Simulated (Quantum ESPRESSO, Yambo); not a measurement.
Related calculations, starting from KF (Carobbiite).

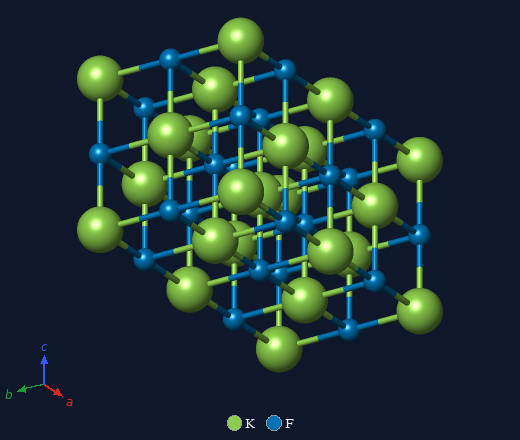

The structure (potassium green, fluorine blue). 2×1×1 conventional cells are drawn. Some periodic images of atoms are drawn too.

```xyz
2
Lattice="0.0000 2.6719 2.6719 2.6719 0.0000 2.6719 2.6719 2.6719 0.0000" Properties=species:S:1:pos:R:3 pbc="T T T"
K     0.0000    0.0000    0.0000
F     2.6719    2.6719    2.6719
```

The cell and positions come from the Crystallography Open Database and are kept as given unless a step says otherwise.

G0W0 on PBE (4×4×4 mesh, Godby-Needs plasmon pole) with the bands raised and the other setting held. Program: Yambo 5.3.0.

| run | 1000 / bands | G0W0 gap (eV) |
| --- | --- | --- |
| 458 bands, screening to 210.9 eV | 2.183 | 9.728 |
| 330 bands, screening to 210.9 eV | 3.03 | 9.701 |
| 121 bands, screening to 210.9 eV | 8.264 | 9.553 |
| 64 bands, screening to 210.9 eV | 15.62 | 9.472 |
| 34 bands, screening to 210.9 eV | 29.41 | 9.499 |

Q: Fit the values against 1000 / bands by a straight line and predict the withheld run, 217 bands, screening to 210.9 eV (1000 / bands = 4.608). How good is the prediction?

Least squares: the means are x = 11.7 and y = 9.591 eV; Σ(x − x̄)(y − ȳ) = -4.225 and Σ(x − x̄)² = 506.6, so the slope is -0.00834.

G0W0: 9.688 −0.00834 x eV, with an r.m.s. residual of 0.063 eV. It predicts 9.650 eV; the run gave 9.651 eV, a miss of +0.001 eV, 0 % of the range of the series. The miss is well under the scatter of the fit, which is partly luck.

With all rows in place the slope between neighbours lies between -0.03199 and +0.00193, so the series is no line and its intercept is not to be trusted.

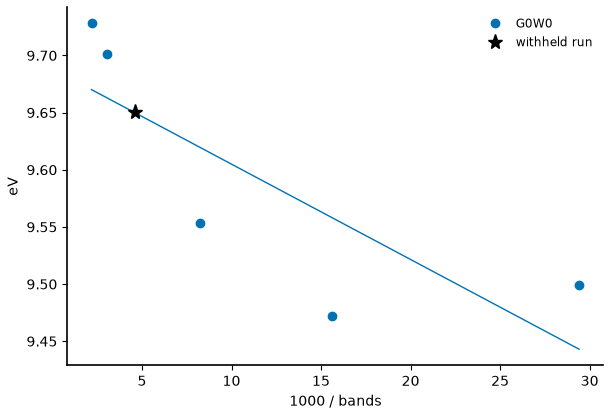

The fit and the withheld run.

Bands and cutoff are coupled, so one setting never gives the basis limit.

Limits: not at the basis limit; coarse k mesh.

Wall times in the study that this comes from, which may hold more runs than are used here (PBE, KF, 2 atoms, cutoff 72 Ry), all on 8 MPI ranks of Arm Neoverse V1, shared host:

| program | run | k-mesh | bands | wall time |
| --- | --- | --- | --- | --- |
| Quantum ESPRESSO's pw.x | SCF | 6×6×6 | – | 2.4 s |
| Quantum ESPRESSO's pw.x | states at fixed density | 4×4×4 | 458 | 36 s |

Each time is that of one step. Some steps read the files of earlier runs, which need not all be listed here.

[Paths, hosts, dates, memory and timing lines, banners, echoed tables and standing remarks are left out of the program output.]

[Logs are printed without paths, hosts, clocks, repeated set-up lines and the standing remarks that a program may print on its own settings, such as how far it seeks lower states.]

[Runs of the session that timed out or met a known fault of the program may be left out.]

[Hosts, paths, dates, database ids (printed as entryN), source tags and the programs' standing remarks are cut or masked in the printed files.]

[This study's Quantum ESPRESSO runs used version 7.5.]
